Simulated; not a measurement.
# BNH3+ (singlet): correlated methods under varied settings

What do other methods and options give for BNH3+ (singlet) at this geometry, and how long do they take?

The runs use an electronic-structure code, Gaussian basis; the settings change from run to run.

19 further runs of the same task are left out: 9 that didn't finish, 10 set aside as unsound or not needed. Runs told in other sessions of the task aren't counted.

### 1 The system

The geometry is a PBE0/def2-TZVP stationary point (not a proven minimum) of the parent state, kept for this charge and spin.

5 atoms, charge 1, spin multiplicity 1.

Atoms are counted from 1 here; the program's logs count them from 0.

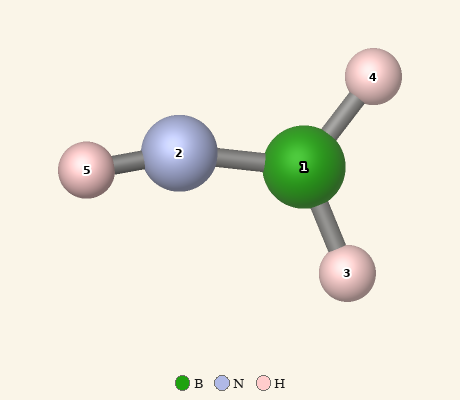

The geometry (boron green, nitrogen light blue, hydrogen pink); atoms are numbered from 1 in the order of the file.

Coordinates:

```xyz
5

B     0.00000    0.02463    0.70724
N     0.00000   -0.04324   -0.61979
H     0.00000    1.11516    1.23235
H     0.00000   -0.96911    1.38596
H     0.00000    0.19072   -1.59121
```

### 2 CISDTQ/STO-3G

Input file in.yaml:

```yaml
crystal:
  periodic: [false, false, false]
  atoms:
    - {symbol: B, position_ang: [0.000000, 0.024631, 0.707241]}
    - {symbol: N, position_ang: [0.000000, -0.043245, -0.619792]}
    - {symbol: H, position_ang: [0.000000, 1.115161, 1.232352]}
    - {symbol: H, position_ang: [0.000000, -0.969115, 1.385961]}
    - {symbol: H, position_ang: [0.000000, 0.190722, -1.591212]}
basis:
  gaussian: {orbitals: STO-3G}
total_charge: 1
hamiltonian: {pseudopotentials: {relativity: scalar}}
correlation: {active_space: {ras: {orbitals: [5, 0, 6], electrons: 10, max_holes: 4, max_particles: 4}, fixed_orbitals: true}}
```

Run with:

```console
$ dft run in.yaml --threads 1 --pin off --events-out ev --progress --plain --max-ram 2393MiB
```

Standard output:

```text
Functional definition: HF
  name "HF"
  cite "Fock, Z. Phys. 61, 126 (1930) doi:10.1007/BF01340294"
  parent pbe
  exchange = exact_x
  correlation = 0
167 factors; integrals over basis functions are off by at most 8.1e-5 eV
mean field evaluation 1: about -2159.0177 eV, gradient 3.1e1 eV
mean field evaluation 2: about -2159.0198 eV, gradient 3.1e1 eV
mean field evaluation 4: about -2163.0059 eV, gradient 5.4e0 eV
mean field evaluation 8: about -2163.2828 eV, gradient 5.7e-2 eV
mean field evaluation 16: about -2163.1631 eV, gradient 6.1e0 eV
mean field -2163.28279948 eV, -79.4991765553 hartree, gradient 2.4e-6 eV, S^2 0.000000; 3 other end points of the search recorded, 0 dependent functions left out
reference -2163.28279948 eV, -79.4991765553 hartree; 7, 7 occupied and 6, 6 virtual orbitals, 167 factors
state -2167.12573974 eV, -79.6404020048 hartree
Total energy: -2167.12573974 eV, -79.6404020048 hartree
Relativity: scalar
```

It took 0.36 s on 1 thread of INTEL XEON PLATINUM 8581C at 2.10GHz, shared host.

From the report: 22,935 determinants.

### 3 NEVPT4(SD)(2,7)/STO-3G

Changes to in.yaml since step 2:

```diff
@@ -11,3 +11,3 @@
 total_charge: 1
-hamiltonian: {pseudopotentials: {relativity: scalar}}
-correlation: {active_space: {ras: {orbitals: [5, 0, 6], electrons: 10, max_holes: 4, max_particles: 4}, fixed_orbitals: true}}
+correlation: {method: fic_nevpt4_sd, electrons: all, active_space: {window: {electrons: 2, orbitals: 7}, states: [{multiplicity: 1, weights: [1, 0.5, 0.5, 0.5]}, {multiplicity: 3, weights: [1]}], root: 2}}
+scf: {lower_state_search: off}
```

Same command.

Standard output:

```text
Functional definition: HF
  name "HF"
  cite "Fock, Z. Phys. 61, 126 (1930) doi:10.1007/BF01340294"
  parent pbe
  exchange = exact_x
  correlation = 0
these checks for a lower state are left out or cut short: stability, starts, cluster_reference, orbital_swaps, neighbouring_geometries, increment
206 factors; integrals over basis functions are off by at most 3.9e-8 eV
mean field evaluation 1: about -2158.3084 eV, gradient 3.1e1 eV
mean field evaluation 2: about -2158.3105 eV, gradient 3.1e1 eV
mean field evaluation 4: about -2162.2844 eV, gradient 5.4e0 eV
mean field evaluation 8: about -2162.5603 eV, gradient 5.7e-2 eV
mean field -2162.56033160 eV, -79.4726263502 hartree, gradient 2.4e-6 eV, S^2 0.000000; 0 other end points of the search recorded, 0 dependent functions left out
reference -2162.56033160 eV, -79.4726263502 hartree; 7, 7 occupied and 6, 6 virtual orbitals, 206 factors
state -2162.78640101 eV, -79.4809342478 hartree
state -2161.65714564 eV, -79.4394348783 hartree
state -2158.54609726 eV, -79.3251059592 hartree
state -2150.04865159 eV, -79.0128305908 hartree
state -2162.78640101 eV, -79.4809342478 hartree; corrected -2165.89019435 eV, -79.5949965494 hartree
state -2161.65714564 eV, -79.4394348783 hartree; corrected -2163.81070354 eV, -79.5185766716 hartree
state -2158.54609726 eV, -79.3251059592 hartree; corrected -2160.68382761 eV, -79.4036661007 hartree
state -2150.04865159 eV, -79.0128305908 hartree; corrected -2874.72119023 eV, -105.6440551849 hartree
state -2163.29529084 eV, -79.4996356040 hartree
state -2163.29529084 eV, -79.4996356040 hartree; corrected -2165.72977182 eV, -79.5891011301 hartree
WARN: the results are in doubt because a perturber of the state at -2150.04865159 eV, -79.0128305908 hartree has the amplitude 100.53; its orbitals belong in the active space
Total energy: -2160.68382761 eV, -79.4036661007 hartree
In doubt: a perturber of the state at -2150.04865159 eV, -79.0128305908 hartree has the amplitude 100.53; its orbitals belong in the active space
Checks for a lower state left out: stability, starts, cluster_reference, orbital_swaps, neighbouring_geometries, increment
```

Run time: 1 s. Hardware: 1 thread of INTEL XEON PLATINUM 8581C at 2.10GHz, shared host.

From the report: 29 determinants; active occupations (of the averaged states) 1.12, 0.72, 0.15, 0.00, 0.00, 0.00, 0.00. Mind the lines of doubt at the end of the log.

### 4 CCSD(T) on RHF/6-31++G**

Input file in.yaml:

```yaml
crystal:
  periodic: [false, false, false]
  atoms:
    - {symbol: B, position_ang: [0.000000, 0.024631, 0.707241]}
    - {symbol: N, position_ang: [0.000000, -0.043245, -0.619792]}
    - {symbol: H, position_ang: [0.000000, 1.115161, 1.232352]}
    - {symbol: H, position_ang: [0.000000, -0.969115, 1.385961]}
    - {symbol: H, position_ang: [0.000000, 0.190722, -1.591212]}
basis:
  gaussian: {orbitals: "6-31++G**"}
total_charge: 1
magnetization: {spin_polarized: false}
correlation: {method: ccsd_t, electrons: outside_noble_gas, diis_vectors: 4}
scf: {omitted_lower_state_checks: [cluster_reference]}
```

Same command.

Standard output:

```text
Functional definition: HF
  name "HF"
  cite "Fock, Z. Phys. 61, 126 (1930) doi:10.1007/BF01340294"
  parent pbe
  exchange = exact_x
  correlation = 0
these checks for a lower state are left out or cut short: cluster_reference
507 factors; integrals over basis functions are off by at most 1.4e-3 eV
mean field evaluation 1: about -2178.4726 eV, gradient 6.2e1 eV
mean field evaluation 2: about -2178.4740 eV, gradient 6.2e1 eV
mean field evaluation 4: about -2188.8194 eV, gradient 6.7e0 eV
mean field evaluation 8: about -2189.3745 eV, gradient 2.3e-1 eV
mean field evaluation 16: about -2185.7475 eV, gradient 2.9e-2 eV
mean field -2189.37405488 eV, -80.4580125058 hartree, gradient 1.0e-6 eV, S^2 0.000000; 3 other end points of the search recorded, 0 dependent functions left out; unrestricted orbitals would lower it
2 core orbitals not correlated: weight in the atoms' cores, before any rotation towards them, 1.000 or more for the frozen orbitals, at most 0.000 for the correlated occupied ones
reference -2189.37405488 eV, -80.4580125058 hartree; 5, 5 occupied and 49, 49 virtual orbitals, 507 factors
second order -6.24179481 eV of doubles, -0.00000000 eV of singles
cycle   1  -6.70744738 eV  change   -4.7e-1 eV  update   1.3e-1
cycle   2  -7.09848135 eV  change   -3.9e-1 eV  update   5.5e-2
cycle   3  -7.34661849 eV  change   -2.5e-1 eV  update   5.0e-2
cycle   4  -7.37315316 eV  change   -2.7e-2 eV  update   1.9e-2
cycle   5  -7.37074930 eV  change    2.4e-3 eV  update   4.8e-3
cycle   6  -7.37100832 eV  change   -2.6e-4 eV  update   1.6e-3
cycle   7  -7.37121423 eV  change   -2.1e-4 eV  update   8.4e-4
cycle   8  -7.37196191 eV  change   -7.5e-4 eV  update   4.2e-4
cycle   9  -7.37201552 eV  change   -5.4e-5 eV  update   1.8e-4
cycle  10  -7.37212331 eV  change   -1.1e-4 eV  update   1.0e-4
cycle  11  -7.37202060 eV  change    1.0e-4 eV  update   3.9e-5
cycle  12  -7.37200358 eV  change    1.7e-5 eV  update   1.5e-5
cycle  13  -7.37198663 eV  change    1.7e-5 eV  update   6.8e-6
cycle  14  -7.37198676 eV  change   -1.3e-7 eV  update   3.4e-6
perturbative correction -0.37304384 eV, -0.0137091084 hartree
Total energy: -2197.11908548 eV, -80.7426371307 hartree
Checks for a lower state left out: cluster_reference
```

It took 0.69 s on 1 thread of INTEL XEON PLATINUM 8581C at 2.10GHz, shared host.

From the report: correlation -7.7450 eV; T1 0.064; largest double amplitude 0.16.

### 5 CCSD on UHF/cc-pVDZ

Changes to in.yaml since step 4:

```diff
@@ -9,6 +9,6 @@
 basis:
-  gaussian: {orbitals: "6-31++G**"}
+  gaussian: {orbitals: cc-pVDZ}
 total_charge: 1
-magnetization: {spin_polarized: false}
-correlation: {method: ccsd_t, electrons: outside_noble_gas, diis_vectors: 4}
+magnetization: {spin_polarized: true, initial_magnetization: 0}
+correlation: {method: ccsd, electrons: all}
 scf: {omitted_lower_state_checks: [cluster_reference]}
```

The command is unchanged.

Standard output:

```text
Functional definition: HF
  name "HF"
  cite "Fock, Z. Phys. 61, 126 (1930) doi:10.1007/BF01340294"
  parent pbe
  exchange = exact_x
  correlation = 0
these checks for a lower state are left out or cut short: cluster_reference
397 factors; integrals over basis functions are off by at most 1.1e-3 eV
mean field evaluation 1: about -2180.7232 eV, gradient 3.8e1 eV
mean field evaluation 2: about -2180.7232 eV, gradient 3.8e1 eV
mean field evaluation 4: about -2188.9484 eV, gradient 4.6e0 eV
mean field evaluation 8: about -2189.4231 eV, gradient 1.0e-1 eV
mean field evaluation 16: about -2189.3975 eV, gradient 1.3e0 eV
mean field evaluation 32: about -2189.4270 eV, gradient 5.3e-2 eV
mean field evaluation 64: about -2189.4275 eV, gradient 2.2e-4 eV
mean field evaluation 96: about -2189.4275 eV, gradient 3.0e-6 eV
mean field evaluation 128: about -2185.7296 eV, gradient 4.5e-1 eV
mean field evaluation 160: about -2189.4232 eV, gradient 2.7e-3 eV
mean field -2189.89932921 eV, -80.4773159813 hartree, gradient 2.9e-6 eV, S^2 0.787150; 13 other end points of the search recorded, 0 dependent functions left out
reference -2189.89932921 eV, -80.4773159813 hartree; 7, 7 occupied and 36, 36 virtual orbitals, 397 factors
second order -5.42138619 eV of doubles, -0.00000000 eV of singles
cycle   1  -6.05512422 eV  change   -6.3e-1 eV  update   1.1e-1
cycle   2  -6.42788358 eV  change   -3.7e-1 eV  update   5.4e-2
cycle   3  -6.63623221 eV  change   -2.1e-1 eV  update   5.0e-2
cycle   4  -6.74101163 eV  change   -1.0e-1 eV  update   3.2e-2
cycle   5  -6.76727209 eV  change   -2.6e-2 eV  update   1.9e-2
cycle   6  -6.79757221 eV  change   -3.0e-2 eV  update   1.5e-2
cycle   7  -6.84257205 eV  change   -4.5e-2 eV  update   1.3e-2
cycle   8  -6.87921179 eV  change   -3.7e-2 eV  update   8.7e-3
cycle   9  -6.89411120 eV  change   -1.5e-2 eV  update   5.4e-3
cycle  10  -6.90140310 eV  change   -7.3e-3 eV  update   3.2e-3
cycle  11  -6.90318787 eV  change   -1.8e-3 eV  update   1.6e-3
cycle  12  -6.90143005 eV  change    1.8e-3 eV  update   5.6e-4
cycle  13  -6.90156270 eV  change   -1.3e-4 eV  update   2.4e-4
cycle  14  -6.90141811 eV  change    1.4e-4 eV  update   1.1e-4
cycle  15  -6.90148463 eV  change   -6.7e-5 eV  update   4.6e-5
cycle  16  -6.90151858 eV  change   -3.4e-5 eV  update   2.2e-5
cycle  17  -6.90152126 eV  change   -2.7e-6 eV  update   1.1e-5
cycle  18  -6.90151691 eV  change    4.3e-6 eV  update   5.2e-6
cycle  19  -6.90151414 eV  change    2.8e-6 eV  update   3.0e-6
cycle  20  -6.90151405 eV  change    9.3e-8 eV  update   2.2e-6
cycle  21  -6.90151294 eV  change    1.1e-6 eV  update   1.8e-6
cycle  22  -6.90150874 eV  change    4.2e-6 eV  update   1.7e-6
cycle  23  -6.90150386 eV  change    4.9e-6 eV  update   1.2e-6
WARN: the results are in doubt because among natural orbitals full CI differs from the method by -0.120 eV
Total energy: -2196.80083307 eV, -80.7309415702 hartree
In doubt: among natural orbitals full CI differs from the method by -0.120 eV
Checks for a lower state left out: cluster_reference
```

It took 2.1 s on 1 thread of INTEL XEON PLATINUM 8581C at 2.10GHz, shared host.

From the report: ⟨S²⟩ of the determinant 0.787 (pure singlet: 0.00); correlation -6.9015 eV; T1 0.123; largest double amplitude 0.13. The determinant of CCSD (⟨S²⟩ 0.79) is far from a pure spin state, so its energy mixes those of several spin states; that is harmless only where they are near-degenerate. Mind the lines of doubt at the end of the log.

### 6 CCSDT(Q)/B on UHF/6-31G

Changes to in.yaml since step 5:

```diff
@@ -9,6 +9,7 @@
 basis:
-  gaussian: {orbitals: cc-pVDZ}
+  gaussian: {orbitals: 6-31G, point_charges: [{charge: -1.00, position_ang: [4.792, 0.857, 0.172]}]}
 total_charge: 1
 magnetization: {spin_polarized: true, initial_magnetization: 0}
-correlation: {method: ccsd, electrons: all}
-scf: {omitted_lower_state_checks: [cluster_reference]}
+hamiltonian: {pseudopotentials: {relativity: none}}
+correlation: {method: ccsdt_q_b, electrons: outside_noble_gas}
+accuracy: high
```

Same command.

Standard output:

```text
Functional definition: HF
  name "HF"
  cite "Fock, Z. Phys. 61, 126 (1930) doi:10.1007/BF01340294"
  parent pbe
  exchange = exact_x
  correlation = 0
592 factors; integrals over basis functions are off by at most 4.1e-9 eV
mean field evaluation 1: about -2182.7995 eV, gradient 3.8e1 eV
mean field evaluation 2: about -2182.8027 eV, gradient 3.8e1 eV
mean field evaluation 4: about -2190.8664 eV, gradient 4.6e0 eV
mean field evaluation 8: about -2191.3291 eV, gradient 6.7e-2 eV
mean field evaluation 16: about -2191.4561 eV, gradient 7.9e-1 eV
mean field evaluation 32: about -2191.3290 eV, gradient 7.6e-2 eV
mean field evaluation 64: about -2191.0283 eV, gradient 4.8e0 eV
mean field evaluation 96: about -2191.3322 eV, gradient 1.9e-2 eV
mean field evaluation 128: about -2191.7155 eV, gradient 6.6e-4 eV
mean field evaluation 160: about -2191.2002 eV, gradient 1.3e0 eV
mean field evaluation 192: about -2191.5968 eV, gradient 5.1e-1 eV
mean field evaluation 224: about -2190.5008 eV, gradient 1.1e1 eV
mean field evaluation 256: about -2185.7061 eV, gradient 1.3e1 eV
mean field evaluation 288: about -2183.9198 eV, gradient 1.8e-3 eV
mean field evaluation 320: about -2170.8243 eV, gradient 3.5e1 eV
mean field evaluation 352: about -2187.7050 eV, gradient 2.4e-3 eV
mean field -2191.71554521 eV, -80.5440606883 hartree, gradient 2.0e-8 eV, S^2 0.746203; 8 other end points of the search recorded, 0 dependent functions left out
determinant -2191.71554521 eV, -80.5440606883 hartree, with singles and doubles -2196.25144158 eV, -80.7107518055 hartree
determinant -2191.33217300 eV, -80.5299720196 hartree, with singles and doubles -2195.33796779 eV, -80.6771822627 hartree
determinant -2191.32912294 eV, -80.5298599318 hartree, with singles and doubles -2196.37334340 eV, -80.7152316145 hartree
2 core orbitals not correlated: weight in the atoms' cores, before any rotation towards them, 1.000 or more for the frozen orbitals, at most 0.000 for the correlated occupied ones
reference -2191.71554521 eV, -80.5440606883 hartree; 5, 5 occupied and 17, 17 virtual orbitals, 592 factors
second order -3.34242065 eV of doubles, -0.00000000 eV of singles
cycle   1  -3.78732606 eV  change   -4.4e-1 eV  update   1.1e-1
cycle   2  -4.17423534 eV  change   -3.9e-1 eV  update   6.2e-2
cycle   3  -4.55704323 eV  change   -3.8e-1 eV  update   5.8e-2
cycle   4  -4.69835716 eV  change   -1.4e-1 eV  update   3.5e-2
cycle   5  -4.75735564 eV  change   -5.9e-2 eV  update   2.1e-2
cycle   6  -4.79140465 eV  change   -3.4e-2 eV  update   1.6e-2
cycle   7  -4.81516547 eV  change   -2.4e-2 eV  update   1.3e-2
cycle   8  -4.85242391 eV  change   -3.7e-2 eV  update   1.2e-2
cycle   9  -4.88645220 eV  change   -3.4e-2 eV  update   1.0e-2
cycle  10  -4.91684888 eV  change   -3.0e-2 eV  update   8.5e-3
cycle  11  -4.93503274 eV  change   -1.8e-2 eV  update   7.1e-3
cycle  12  -4.94798757 eV  change   -1.3e-2 eV  update   5.8e-3
cycle  13  -4.95516243 eV  change   -7.2e-3 eV  update   3.6e-3
cycle  14  -4.95149114 eV  change    3.7e-3 eV  update   2.1e-3
cycle  15  -4.94895466 eV  change    2.5e-3 eV  update   7.7e-4
cycle  16  -4.94812583 eV  change    8.3e-4 eV  update   3.9e-4
cycle  17  -4.94729204 eV  change    8.3e-4 eV  update   2.2e-4
cycle  18  -4.94709364 eV  change    2.0e-4 eV  update   1.2e-4
cycle  19  -4.94709964 eV  change   -6.0e-6 eV  update   5.7e-5
cycle  20  -4.94703855 eV  change    6.1e-5 eV  update   3.2e-5
cycle  21  -4.94704977 eV  change   -1.1e-5 eV  update   1.9e-5
cycle  22  -4.94706272 eV  change   -1.3e-5 eV  update   1.2e-5
cycle  23  -4.94708306 eV  change   -2.0e-5 eV  update   8.5e-6
cycle  24  -4.94711663 eV  change   -3.4e-5 eV  update   5.9e-6
cycle  25  -4.94712515 eV  change   -8.5e-6 eV  update   2.7e-6
cycle  26  -4.94713016 eV  change   -5.0e-6 eV  update   1.8e-6
cycle  27  -4.94713237 eV  change   -2.2e-6 eV  update   9.7e-7
cycle  28  -4.94713336 eV  change   -9.9e-7 eV  update   5.6e-7
cycle  29  -4.94713324 eV  change    1.2e-7 eV  update   3.5e-7
cycle  30  -4.94713285 eV  change    3.9e-7 eV  update   2.2e-7
cycle  31  -4.94713280 eV  change    4.6e-8 eV  update   1.4e-7
cycle  32  -4.94713277 eV  change    3.4e-8 eV  update   9.7e-8
cycle  33  -4.94713258 eV  change    1.9e-7 eV  update   9.2e-8
cycle  34  -4.94713255 eV  change    2.9e-8 eV  update   8.9e-8
cycle  35  -4.94713246 eV  change    8.7e-8 eV  update   6.6e-8
cycle  36  -4.94713232 eV  change    1.5e-7 eV  update   5.3e-8
cycle  37  -4.94713219 eV  change    1.2e-7 eV  update   3.5e-8
cycle  38  -4.94713212 eV  change    7.1e-8 eV  update   2.2e-8
cycle  39  -4.94713210 eV  change    2.3e-8 eV  update   1.3e-8
cycle  40  -4.94713207 eV  change    2.4e-8 eV  update   7.8e-9
cycle  41  -4.94713207 eV  change    6.0e-9 eV  update   4.8e-9
cycle  42  -4.94713206 eV  change    6.1e-9 eV  update   3.2e-9
cycle  43  -4.94713206 eV  change    5.4e-9 eV  update   2.0e-9
cycle  44  -4.94713205 eV  change    4.8e-9 eV  update   1.3e-9
cycle  45  -4.94713205 eV  change    3.4e-9 eV  update  8.3e-10
cycle  46  -4.94713205 eV  change    1.4e-9 eV  update  4.6e-10
cycle  47  -4.94713205 eV  change   5.1e-11 eV  update  2.5e-10
perturbative correction -0.02568611 eV, -0.0009439473 hartree
Total energy: -2196.68836337 eV, -80.7268083850 hartree
```

Wall time 6.5 s (1 thread of INTEL XEON PLATINUM 8581C at 2.10GHz, shared host).

From the report: ⟨S²⟩ of the determinant 0.746 (pure singlet: 0.00); correlation -4.9728 eV; T1 0.176; largest double amplitude 0.18. The determinant of CCSDT(Q)/B (⟨S²⟩ 0.75) is far from a pure spin state, so its energy mixes those of several spin states; high orders of coupled cluster remove much of that, low ones don't.

(Part 1 of 2 ends here.)

Hardware for the timed runs behind this: one thread of Intel Xeon Platinum 8581C. The machines were shared, and the program was a development build.
